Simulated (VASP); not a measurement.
# Cu on the Al site in ScAl3, part 4 of 6

Wanted: what Cu on the Al site costs in ScAl3 and how the lattice relaxes round it. The start is a computed cell from the Materials Project.

VASP 6.6.1, plane waves and PAW; the level of theory is named at each step.

Still holding for the runs below: The k-mesh is coarse for a metal.

So far. Step 5 (Reference Al): The run ended after 2 ionic steps, 0.010 eV below its first step, once forces and stress met EDIFFG = -0.02. Step 5 (Reference Al): Energy at zero smearing: -4.19745 eV.

**6. Reference Sc**

This step: LDA; plane waves and PAW (Sc_sv) (VASP 6.6.1).

System of this step: Sc. The structure is hexagonal, space group P6_3/mmc (No. 194). Conventional cell: a = 3.310 Å, b = 3.310 Å, c = 5.276 Å, α = 90.00°, β = 90.00°, γ = 120.00°. Nearest to Sc lie 12 Sc at 3.26 to 3.31 Å.

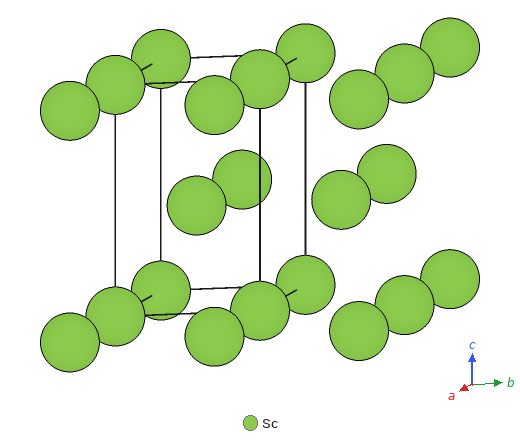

The cell of this step (scandium green). 2×2×1 cells are drawn. Some periodic images of atoms are drawn too.

Sc is not exchanged here; its energy serves the host's formation enthalpy.

Contents of INCAR:

```
SYSTEM = Sc
PREC = Normal
ENCUT = 300
EDIFF = 1E-05
NELM = 120
ISMEAR = 1
SIGMA = 0.1
LREAL = Auto
ALGO = Fast
GGA = CA
NBANDS = 17
LASPH = .TRUE.
LORBIT = 11
LWAVE = .FALSE.
LCHARG = .FALSE.
KPAR = 4
IBRION = 2
NSW = 25
ISIF = 3
EDIFFG = -0.02
POTIM = 0.4
```

Contents of POSCAR:

```
Sc
1.0
    3.3100000000      0.0000000000      0.0000000000
   -1.6550000000      2.8665440865      0.0000000000
    0.0000000000      0.0000000000      5.2761400000
Sc
2
Direct
    0.0000000000      0.0000000000      0.0000000000
    0.3333333333      0.6666666667      0.5000000000
```

Contents of KPOINTS:

```
Automatic mesh
0
Gamma
9 9 5
0 0 0
```

PAW data sets: Sc_sv (LDA family, release 64).

Launch:

```console
$ mpirun -np 4 vasp_std
```

Output:

```text
[banner, memory and clock lines left out]
running    4 mpi-ranks, on    1 nodes
 distrk:  each k-point on    1 cores,    4 groups
 distr:  one band on    1 cores,    1 groups

 POSCAR found type information on POSCAR Sc
 POSCAR found :  1 types and       2 ions
 [... a notice as in an earlier step ...]

 LDA part: xc-table for (Slater(with rela. corr.)+CA(PZ))
 , standard interpolation
 POSCAR, INCAR and KPOINTS ok, starting setup
 FFT: planning ... GRIDC
 FFT: planning ... GRID_SOFT
 FFT: planning ... GRID
 WAVECAR not read
 entering main loop
       N       E                     dE             d eps       ncg     rms          rms(c)
DAV:   1     0.195367882654E+03    0.19537E+03   -0.83947E+03  1368   0.923E+02
DAV:   2    -0.627459529670E+01   -0.20164E+03   -0.19962E+03  1561   0.516E+02
DAV:   3    -0.146994297720E+02   -0.84248E+01   -0.80855E+01  2042   0.101E+02
DAV:   4    -0.148374960446E+02   -0.13807E+00   -0.13753E+00  1806   0.117E+01
DAV:   5    -0.148395154952E+02   -0.20195E-02   -0.20186E-02  2112   0.147E+00    0.741E+00
RMM:   6    -0.134407372322E+02    0.13988E+01   -0.18602E+00  1328   0.191E+01    0.256E+00
RMM:   7    -0.133721367830E+02    0.68600E-01   -0.37745E+00  1450   0.146E+01    0.143E+00
RMM:   8    -0.133415291600E+02    0.30608E-01   -0.23560E-01  1393   0.629E+00    0.508E-01
RMM:   9    -0.133508474312E+02   -0.93183E-02   -0.15525E-01  1494   0.187E+00    0.112E-01
RMM:  10    -0.133532050942E+02   -0.23577E-02   -0.28406E-02  1567   0.729E-01    0.890E-02
RMM:  11    -0.133537420903E+02   -0.53700E-03   -0.75871E-03  1404   0.882E-01    0.827E-02
RMM:  12    -0.133537097547E+02    0.32336E-04   -0.40099E-03  1428   0.497E-01    0.126E-02
RMM:  13    -0.133538341776E+02   -0.12442E-03   -0.12864E-03  1229   0.143E-01    0.173E-02
RMM:  14    -0.133538518727E+02   -0.17695E-04   -0.27091E-04  1082   0.891E-02    0.132E-02
RMM:  15    -0.133538607247E+02   -0.88520E-05   -0.97334E-05  1049   0.522E-02
   1 F= -.13353861E+02 E0= -.13353103E+02  d E =-.133539E+02
 curvature:   0.00 expect dE= 0.000E+00 dE for cont linesearch  0.000E+00
 trial: gam= 0.00000 g(F)=  0.812E-46 g(S)=  0.179E+00 ort = 0.000E+00 (trialstep = 0.100E+01)
 search vector abs. value=  0.179E+00
 bond charge predicted
       N       E                     dE             d eps       ncg     rms          rms(c)
DAV:   1    -0.156815935282E+02   -0.23277E+01   -0.64892E+01  1512   0.115E+02    0.107E+01
RMM:   2    -0.136014389756E+02    0.20802E+01   -0.41785E+00  1430   0.312E+01    0.364E+00
RMM:   3    -0.134504508634E+02    0.15099E+00   -0.31247E+00  1450   0.170E+01    0.180E+00
RMM:   4    -0.134566691015E+02   -0.62182E-02   -0.26422E-01  1509   0.685E+00    0.512E-01
RMM:   5    -0.134583816273E+02   -0.17125E-02   -0.46229E-02  1600   0.211E+00    0.173E-01
RMM:   6    -0.134591730872E+02   -0.79146E-03   -0.88793E-03  1568   0.853E-01    0.723E-02
RMM:   7    -0.134590522831E+02    0.12080E-03   -0.19393E-03  1430   0.616E-01    0.274E-02
RMM:   8    -0.134590944018E+02   -0.42119E-04   -0.53568E-04  1344   0.190E-01    0.128E-02
RMM:   9    -0.134590978562E+02   -0.34543E-05   -0.97178E-05  1089   0.105E-01
   2 F= -.13459098E+02 E0= -.13458669E+02  d E =-.105237E+00
[...]
3 F= -.13459877E+02 E0= -.13459446E+02  d E =-.106016E+00
[...]
4 F= -.13459870E+02 E0= -.13459439E+02  d E =-.106010E+00
[...]
5 F= -.13461551E+02 E0= -.13461011E+02  d E =-.168084E-02
[...]
6 F= -.13462153E+02 E0= -.13461634E+02  d E =-.228246E-02
 curvature:  -1.56 expect dE=-0.385E-03 dE for cont linesearch -0.385E-03
 ZBRENT: interpolating
 opt :   2.4171  next Energy=   -13.462408 (dE=-0.254E-02)
 bond charge predicted
       N       E                     dE             d eps       ncg     rms          rms(c)
DAV:   1    -0.134638419724E+02   -0.16922E-02   -0.19506E-01  1706   0.945E+00    0.306E-01
RMM:   2    -0.134629776786E+02    0.86429E-03   -0.11453E-02  1402   0.169E+00    0.180E-01
RMM:   3    -0.134623745005E+02    0.60318E-03   -0.35326E-03  1454   0.644E-01    0.284E-02
RMM:   4    -0.134623994761E+02   -0.24976E-04   -0.35469E-04  1400   0.210E-01    0.175E-02
RMM:   5    -0.134624029069E+02   -0.34308E-05   -0.53648E-05   989   0.881E-02
   7 F= -.13462403E+02 E0= -.13461867E+02  d E =-.253263E-02
 curvature:  -1.04 expect dE=-0.484E-04 dE for cont linesearch -0.982E-05
 trial: gam= 0.00000 g(F)=  0.528E-49 g(S)=  0.467E-04 ort =-0.141E-03 (trialstep = 0.130E+01)
 search vector abs. value=  0.467E-04
 reached required accuracy - stopping structural energy minimisation
```

It took 24 s on 4 MPI ranks of AMD EPYC 7R43, shared host; peak memory 0.37 GiB.

OUTCAR, selected parts (step 6):

```text
   k-points           NKPTS =     36   k-points in BZ     NKDIM =     36   number of bands    NBANDS=     17

   ENCUT  =  300.0 eV  22.05 Ry    4.70 a.u.   4.67  4.67  7.45*2*pi/ulx,y,z

   NELECT =      22.0000    total number of electrons

 E-fermi :   4.0309

 k-point     1 :       0.0000    0.0000    0.0000
  band No.  band energies     occupation
    ...
      6     -23.2478      2.00000
      7     -23.2478      2.00000
      8     -23.2060      2.00000
      9      -1.2107      2.00000
     10       2.2582      2.00000
     11       5.0310     -0.00000
     12       5.6653     -0.00000
     13       5.6653     -0.00000
     14       6.0138     -0.00000
     15       6.1880      0.00000
    ...

  Total       -0.0342260     -0.0342260     -0.0088656      0.0000000      0.0000000      0.0000000
  in kB       -1.2225067     -1.2225067     -0.3166666      0.0000000      0.0000000      0.0000000
  external PRESSURE =      -0.9205600 kB  Pullay stress =       0.0000000 kB

 POSITION                                       TOTAL-FORCE (eV/Angst)
 -----------------------------------------------------------------------------------
      0.00000      0.00000      0.00000        -0.000000      0.000000      0.000000
     -0.00000      1.86103      2.49245         0.000000      0.000000     -0.000000
 -----------------------------------------------------------------------------------
    total drift:                               -0.000000      0.000000     -0.000000

  FREE ENERGIE OF THE ION-ELECTRON SYSTEM (eV)
  ---------------------------------------------------
  free  energy   TOTEN  =       -13.4624029069 eV

  energy  without entropy=      -13.4607942486  energy(sigma->0) =      -13.46186669

[... 1 part as in an earlier step ...]

[... 15 further parts left out ...]
```

CONTCAR:

```
Sc
   1.00000000000000
     3.2233988455047529    0.0000000000000000   -0.0000000000000000
    -1.6116994227523764    2.7915452867121675    0.0000000000000000
     0.0000000000000000    0.0000000000000000    4.9849008481702297
  Sc
     2
Direct
     0.0000000000000000    0.0000000000000000    0.0000000000000000
     0.3333333332999970    0.6666666667000030    0.5000000000000000
```

After so large a change of volume the plane waves of the start cell no longer fit, so the final stress carries a basis-set error. The run keeps the 24 symmetry operations of its start, so it cannot find a distortion of lower symmetry.

The steps of the relaxation:

```csv
step,energy less that of the first step (eV),largest force (eV/Å),pressure (GPa),volume (Å³)
1,0.0000,0.0000,-5.57,50.06
2,-0.1052,0.0000,-0.59,45.18
3,-0.1060,0.0000,0.20,44.72
4,-0.1060,0.0000,0.01,44.82
5,-0.1077,0.0000,0.01,44.84
6,-0.1083,0.0000,-0.01,44.86
7,-0.1085,0.0000,-0.09,44.86
```

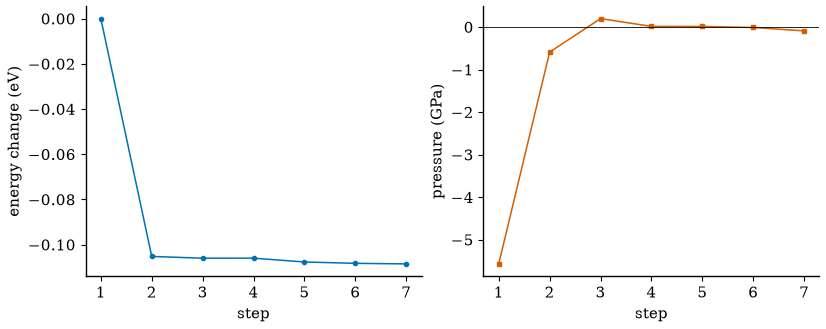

Energy and pressure along the relaxation.

| conventional cell, symmetrised | before | after | change |
| --- | --- | --- | --- |
| a (Å) | 3.310 | 3.223 | -2.6 % |
| b (Å) | 3.310 | 3.223 | -2.6 % |
| c (Å) | 5.276 | 4.985 | -5.5 % |
| volume (Å³/atom) | 25.03 | 22.43 | -10.4 % |

The relaxed structure:

```
Sc
1.0
     3.22340    0.00000    0.00000
    -1.61170    2.79155    0.00000
     0.00000    0.00000    4.98490
Sc
2
Direct
  0.00000 0.00000 0.00000
  0.33333 0.66667 0.50000
```

Numbers from this step:

```
electronic steps        : 51
electrons               : 22
free energy (TOTEN)     : -13.46 eV
energy at zero smearing : -13.46 eV
Fermi energy            : 4.031 eV
```

The run ended after 7 ionic steps, 0.109 eV below its first step, once forces and stress met EDIFFG = -0.02.

Energy at zero smearing: -13.46187 eV.

[end of part 4 of 6]

[Lines on the potential files, build, host, timing and source positions are cut from VASP's logs without a mark.]

[Logs are printed without paths, hosts, clocks, repeated set-up lines and the standing remarks that a program may print on its own settings, such as how far it seeks lower states.]

[Hosts, paths, dates, database ids (printed as entryN), source tags and the programs' standing remarks are cut or masked in the printed files.]

[Runs that stopped without an error message from VASP are left out.]

[In band tables of VASP the shares of atoms and orbitals are scaled to a sum of 1 inside the atoms' spheres.]
